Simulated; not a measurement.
# Single-point calculation of SiH₄

The run: single-point calculation of SiH₄. Method and program: RKS PBE0-D4/def2-TZVPP.

The geometry comes from this level: PBE0-D4/def2-TZVP.

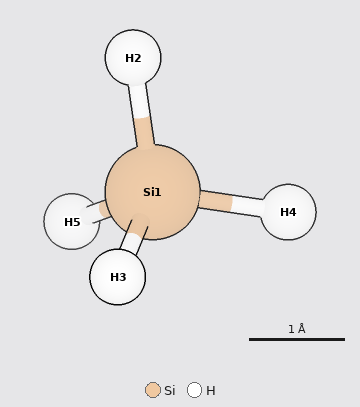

Fig. 1: The input geometry (ball-and-stick view, seen at a tilt; atoms are numbered from 1 in the order of the input).

**Input**
```yaml
crystal:
  periodic: [false, false, false]
  atoms:
    - {symbol: Si, position_ang: [1.448925, -1.779808, 0.481716]}
    - {symbol: H, position_ang: [2.537974, -1.278023, -0.393737]}
    - {symbol: H, position_ang: [1.231882, -0.825349, 1.598031]}
    - {symbol: H, position_ang: [1.827066, -3.106251, 1.031104]}
    - {symbol: H, position_ang: [0.198808, -1.909525, -0.308618]}
basis:
  gaussian: {orbitals: def2-TZVPP}
hamiltonian: {xc: pbe0, dispersion: d4}
output: {orbitals: {seedname: orbitals}}
```

Machine: 8 threads of Intel Xeon, 54 GiB of memory available, shared host.

Launch command:
```bash
dft run in.yaml --threads 8 --pin off --events-out ev --progress --plain --max-ram 19148MiB
```

**Log**
```
Functional definition: PBE0
  name "PBE0"
  cite "Adamo & Barone, J. Chem. Phys. 110, 6158 (1999) doi:10.1063/1.478522"
  cite "Perdew, Burke & Ernzerhof, Phys. Rev. Lett. 77, 3865 (1996) doi:10.1103/PhysRevLett.77.3865"
  parent pbe
  parameter a = 0.25
  parameter kappa = 0.804
  parameter beta = 0.06672455060314922
  exchange = (1 - a)*pbe_x(kappa = kappa, mu = beta*pi^2/3) + a*exact_x
  correlation = pbe_c(beta = beta)
527 factors; their error is unknown
mean field evaluation 1: about -7938.8155 eV, gradient 8.8e0 eV
mean field evaluation 2: about -7939.0392 eV, gradient 3.9e0 eV
mean field evaluation 4: about -7939.0856 eV, gradient 8.4e-2 eV
mean field evaluation 8: about -7939.1019 eV, gradient 3.8e-5 eV
mean field -7939.10185314 eV, -291.7566117863 hartree, gradient 5.6e-5 eV, S^2 0.000000; 0 other end points of the search recorded, 0 dependent functions left out
reference -7939.10187903 eV, -291.7566127379 hartree; 9, 9 occupied and 89, 89 virtual orbitals, 527 factors
Total energy: -7939.13646036 eV, -291.7578835781 hartree
```

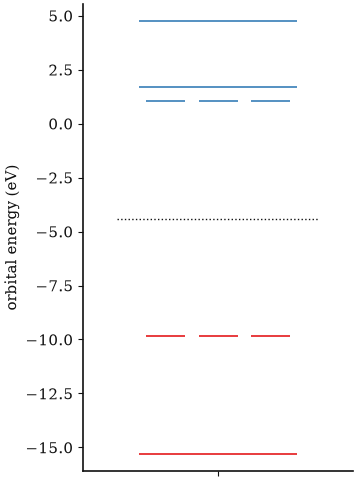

Fig. 2: Orbital energies near the frontier; the dotted line parts filled from empty levels, and levels within 0.02 eV of each other stand side by side. Highest filled −9.86 eV, lowest empty 1.06 eV, 10.92 eV apart.

**Summary**

```json
{"quantity": "outcome", "value": "converged"}
{"quantity": "total energy", "value": "−7939.1365 eV"}
{"quantity": "mean-field energy", "value": "−7939.1019 eV"}
{"quantity": "dispersion energy", "value": "−0.0346 eV"}
{"quantity": "SCF solution under orbital rotations", "value": "stable"}
{"quantity": "HOMO", "value": "−9.86 eV"}
{"quantity": "LUMO", "value": "1.06 eV"}
{"quantity": "peak memory", "value": "0.64 GiB"}
```

Time and hardware: the PBE0-D4/def2-TZVPP run behind this (5 atoms in its input) took 0.2 s on 8 threads of Intel Xeon Platinum 8488C. The machine was shared, so the time is rough. The program was a development build.
